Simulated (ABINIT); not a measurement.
# A GW chain in ABINIT: RbCl (Pm-3m)

Wanted: ground state, empty states, screening and self-energy for RbCl (Pm-3m).

Method: LDA and many-body steps on it, plane waves, in ABINIT 10.8.3.

**1. The structure**

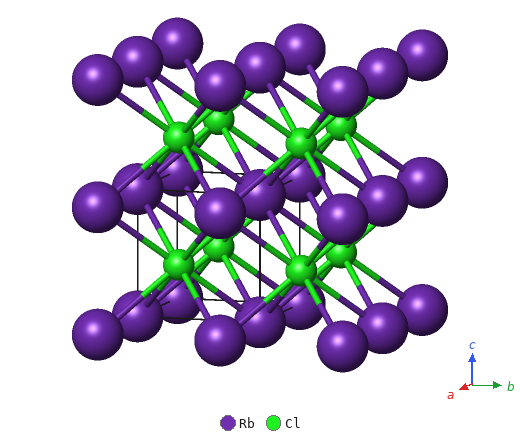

The starting structure, seen slightly off an axis (rubidium purple, chlorine green). 2×2×2 cells are drawn. Some periodic images of atoms are drawn too.

The cell and positions are those that the Materials Project relaxed with its own functionals (PBE, PBE+U or r2SCAN), kept fixed. This is not the form that RbCl usually takes at ambient conditions.

**2. Ground state**

This step: ABINIT 10.8.3; DFT, LDA, plane waves, norm-conserving pseudopotentials.

The ground-state density comes first.

Input file run.abi:

```
acell 3*1.0 Angstrom
rprim 
  3.935970510000 0.000000000000 0.000000000000
  0.000000000000 3.935970510000 0.000000000000
  0.000000000000 0.000000000000 3.935970510000
ntypat 2
znucl 37 17
natom 2
typat 1 2
xred 
  0.000000000000 0.000000000000 0.000000000000
  0.500000000000 0.500000000000 0.500000000000
pp_dirpath "pseudos"
pseudos "Rb.upf, Cl.upf"
ecut 24
ngkpt 6 6 6
nshiftk 1
shiftk 0 0 0
kptopt 1
chksymbreak 0
nband 13
occopt 1
tolvrs 1e-10
nstep 60
prtwf 0
optforces 0
optstress 0
indata_prefix "in"
outdata_prefix "out"
tmpdata_prefix "tmp"
```

Launch:

```console
$ OMP_NUM_THREADS=1 mpirun -n 4 abinit run.abi > log
```

Numbers of over 12 decimals in the logs are rounded to 6 here.

The program printed:

```text
.Version 10.8.3 of ABINIT. v10.8.2 released Aug 2026.

 Symmetries : space group Pm -3 m (#221); Bravais cP (primitive cubic)
================================================================================
 Values of the parameters that define the memory need of the present run
     intxc =       0    ionmov =       0      iscf =       7    lmnmax =       6
     lnmax =       6     mgfft =      36  mpssoang =       3    mqgrid =    3001
     natom =       2  nloc_mem =       1    nspden =       1   nspinor =       1
    nsppol =       1      nsym =      48    n1xccc =    2501    ntypat =       2
    occopt =       1   xclevel =       1
-    mband =          13        mffmem =           1         mkmem =           5
       mpw =        2332          nfft =       46656          nkpt =          20
================================================================================
  Rough estimation (10% accuracy) of disk space for files :
================================================================================

--------------------------------------------------------------------------------
------------- Echo of variables that govern the present computation ------------
--------------------------------------------------------------------------------
 -outvars: echo values of preprocessed input variables --------
            acell      1.8897261259E+00  1.8897261259E+00  1.8897261259E+00 Bohr

      chksymbreak           0
             ecut      2.40000000E+01 Hartree
-          fftalg         312

              ixc       -1012
              kpt      0.00000000E+00  0.00000000E+00  0.00000000E+00
                       1.66666667E-01  0.00000000E+00  0.00000000E+00
                       3.33333333E-01  0.00000000E+00  0.00000000E+00
                       5.00000000E-01  0.00000000E+00  0.00000000E+00
                       1.66666667E-01  1.66666667E-01  0.00000000E+00
                       3.33333333E-01  1.66666667E-01  0.00000000E+00
                       5.00000000E-01  1.66666667E-01  0.00000000E+00
                       3.33333333E-01  3.33333333E-01  0.00000000E+00
                       5.00000000E-01  3.33333333E-01  0.00000000E+00
   [... 9 further rows ...]
                       5.00000000E-01  5.00000000E-01  3.33333333E-01
                       5.00000000E-01  5.00000000E-01  5.00000000E-01
         kptrlatt        6    0    0      0    6    0      0    0    6
          kptrlen      4.46274378E+01
P           mkmem           5
            natom           2
            nband          13
            ngfft          36      36      36
             nkpt          20
            nstep          60
             nsym          48
           ntypat           2
              occ      2.000000  2.000000  2.000000  2.000000  2.000000  2.000000
                       2.000000  2.000000  0.000000  0.000000  0.000000  0.000000
                       0.000000
        optforces           0
        optstress           0
            prtwf           0
            rprim      3.9359705100E+00  0.0000000000E+00  0.0000000000E+00
[...]
spgroup         221

           tolvrs      1.00000000E-10

             xred      0.0000000000E+00  0.0000000000E+00  0.0000000000E+00
[...]
znucl       37.00000   17.00000

================================================================================

 chkinp: Checking input parameters for consistency.

================================================================================
== DATASET  1 ==================================================================
-   mpi_nproc: 4, omp_nthreads: 1 (-1 if OMP is not activated)

--- !DatasetInfo
iteration_state: {dtset: 1, }
dimensions: {natom: 2, nkpt: 20, mband: 13, nsppol: 1, nspinor: 1, nspden: 1, mpw: 2332, }
cutoff_energies: {ecut:  24.0, pawecutdg:  -1.0, }
electrons: {nelect:   1.60000000E+01, charge:   0.00000000E+00, occopt:   1.00000000E+00, tsmear:   1.00000000E-02, }

 Real(R)+Recip(G) space primitive vectors, cartesian coordinates (Bohr,Bohr^-1):
 R(1)=  7.4379063  0.0000000  0.0000000  G(1)=  0.1344464  0.0000000  0.0000000
 R(2)=  0.0000000  7.4379063  0.0000000  G(2)=  0.0000000  0.1344464  0.0000000
 R(3)=  0.0000000  0.0000000  7.4379063  G(3)=  0.0000000  0.0000000  0.1344464
 Unit cell volume ucvol=  4.1148320E+02 bohr^3
 Angles (23,13,12)=  9.00000000E+01  9.00000000E+01  9.00000000E+01 degrees

 getcut: wavevector=  0.0000  0.0000  0.0000  ngfft=  36  36  36
         ecut(hartree)=     24.000   => boxcut(ratio)=   2.19473

--- Pseudopotential description ------------------------------------------------
- Rb Generated using ONCVPSP code by D. R. Hamann
- 37.00000   9.00000  180309                  znucl, zion, pspdat
12 -1012 2 -1 2226                            pspcod,pspxc,lmax,lloc,mmax
     nproj     2     2     2
  pspatm : epsatm=   34.43095479
         --- l  ekb(1:nproj) -->
[...]
pspatm: atomic psp has been read  and splines computed

- Cl Generated using ONCVPSP code by D. R. Hamann
- 17.00000   7.00000  180309                  znucl, zion, pspdat
12 -1012 2 -1 1016                            pspcod,pspxc,lmax,lloc,mmax
     nproj     2     2     2
  pspatm : epsatm=    8.88507506
         --- l  ekb(1:nproj) -->
[...]
2   -2.920207   -0.831515
 pspatm: atomic psp has been read  and splines computed

   6.93056478E+02                                ecore*ucvol(ha*bohr**3)
--------------------------------------------------------------------------------

_setup2: Arith. and geom. avg. npw (full set) are    2312.403    2312.382

================================================================================

--- !BeginCycle
iteration_state: {dtset: 1, }
solver: {iscf: 7, nstep: 60, nline: 4, wfoptalg: 0, }
tolerances: {tolvrs: 1.00E-10, }

     iter   Etot(hartree)      deltaE(h)  residm     vres2
 ETOT  1  -43.625752825102    -4.363E+01 1.172E-01 8.524E+01
 ETOT  2  -43.648843154460    -2.309E-02 9.698E-03 3.529E+00
 ETOT  3  -43.650099599758    -1.256E-03 1.464E-03 1.112E+00
 ETOT  4  -43.650245950375    -1.464E-04 7.087E-04 5.461E-03
 ETOT  5  -43.650246330031    -3.797E-07 1.046E-03 3.941E-05
 ETOT  6  -43.650246334747    -4.717E-09 1.399E-03 1.626E-06
 ETOT  7  -43.650246334885    -1.380E-10 5.998E-04 4.542E-08
 ETOT  8  -43.650246334890    -4.988E-12 3.655E-04 6.914E-10
 ETOT  9  -43.650246334890     3.979E-13 3.672E-04 5.337E-12

 At SCF step    9       vres2   =  5.34E-12 < tolvrs=  1.00E-10 =>converged.

--- !ResultsGS
iteration_state: {dtset: 1, }
comment   : Summary of ground state results
lattice_vectors:
- [  7.4379063,   0.0000000,   0.0000000, ]
- [  0.0000000,   7.4379063,   0.0000000, ]
- [  0.0000000,   0.0000000,   7.4379063, ]
lattice_lengths: [   7.43791,    7.43791,    7.43791, ]
lattice_angles: [ 90.000,  90.000,  90.000, ] # degrees, (23, 13, 12)
lattice_volume:   4.1148320E+02
convergence: {deltae:  3.979E-13, res2:  5.337E-12, residm:  3.672E-04, diffor:  0.000E+00, }
etotal    :  -4.36502463E+01
entropy   :   0.00000000E+00
fermie    :  -1.69342842E-02
cartesian_stress_tensor: null
pressure_GPa: null
xred      :
- [  0.0000E+00,   0.0000E+00,   0.0000E+00, Rb]
- [  5.0000E-01,   5.0000E-01,   5.0000E-01, Cl]
cartesian_forces: null
force_length_stats: {min: null, max: null, mean: null, }

 Integrated electronic density in atomic spheres:
 ------------------------------------------------
 Atom  Sphere_radius  Integrated_density
    1        2.00000          5.99947195
    2        2.00000          5.03206509
================================================================================

 ----iterations are completed or convergence reached----

 Mean square residual over all n,k,spin=   44.570E-07; max=  36.724E-05
 reduced coordinates (array xred) for    2 atoms
       0.000000000000      0.000000000000      0.000000000000
       0.500000000000      0.500000000000      0.500000000000
 rms dE/dt=  0.0000E+00; max dE/dt=  0.0000E+00; dE/dt below (all hartree)
    1       0.000000000000      0.000000000000      0.000000000000
    2       0.000000000000      0.000000000000      0.000000000000

 cartesian coordinates (angstrom) at end:
    1      0.000000     0.000000     0.000000
    2      1.967985     1.967985     1.967985
 length scales=  1.889726125908  1.889726125908  1.889726125908 bohr
              =  1.000000000000  1.000000000000  1.000000000000 angstroms
 prteigrs : about to open file out_EIG
 Fermi (or HOMO) energy (hartree) =  -0.01693   Average Vxc (hartree)=  -0.32565
 Eigenvalues (hartree) for nkpt=  20  k points:
 kpt#   1, nband= 13, wtk=  0.00463, kpt=  0.0000  0.0000  0.0000 (reduced coord)
  -0.91673   -0.46998   -0.32537   -0.32537   -0.32537   -0.02048   -0.02048   -0.02048
   0.14930    0.20090    0.20090    0.38104    0.38104
 prteigrs : prtvol=0 or 1, do not print more k-points.

--- !EnergyTerms
iteration_state     : {dtset: 1, }
comment             : Components of total free energy in Hartree
kinetic             :  1.28411824148637E+01
hartree             :  6.45003414987532E+00
xc                  : -1.15142136546792E+01
Ewald energy        : -3.15876931880522E+01
psp_core            :  1.68428863202550E+00
local_psp           : -2.25858502844460E+01
non_local_psp       :  1.06200559552293E+00
total_energy        : -4.36502463348899E+01
total_energy_eV     : -1.18778371275091E+03
band_energy         : -4.99785927307085E+00

== END DATASET(S) ==============================================================
================================================================================

 -outvars: echo values of variables after computation  --------
           etotal     -4.3650246335E+01
            nband          13
             nkpt          20
          spgroup         221
 [... the other variables as echoed above ...]

 Calculation completed.
```

Elapsed: 6.5 s, on 4 MPI ranks of Arm Neoverse V1, shared host; peak memory 0.27 GiB.

Numbers from this step:

- total energy: -1187.7837 eV
- gap: 4.523 eV
- k of the valence top: 0.5, 0.5, 0
- k of the conduction bottom: 0, 0, 0
- least direct gap: 4.620 eV

The gap is indirect, with the least direct gap 0.10 eV higher.

[end of part 1 of 3]

[Paths, hosts, dates, memory and timing lines, banners, echoed tables and standing remarks are left out of the program output.]

[Logs are printed without paths, hosts, clocks, repeated set-up lines and the standing remarks that a program may print on its own settings, such as how far it seeks lower states.]

[Runs of the session that timed out or met a known fault of the program may be left out.]

[Hosts, paths, dates, database ids (printed as entryN), source tags and the programs' standing remarks are cut or masked in the printed files.]

[G0W0 gaps are taken among the corrected bands and points alone; a level outside them can change the order at an edge.]

[Where the unnamed code stands beside ABINIT at settings called matched, ABINIT's density can come from a denser mesh and the files from another edition; pairs whose starting gaps differed by over 0.03 eV were left out, so agreement reads better than it is.]
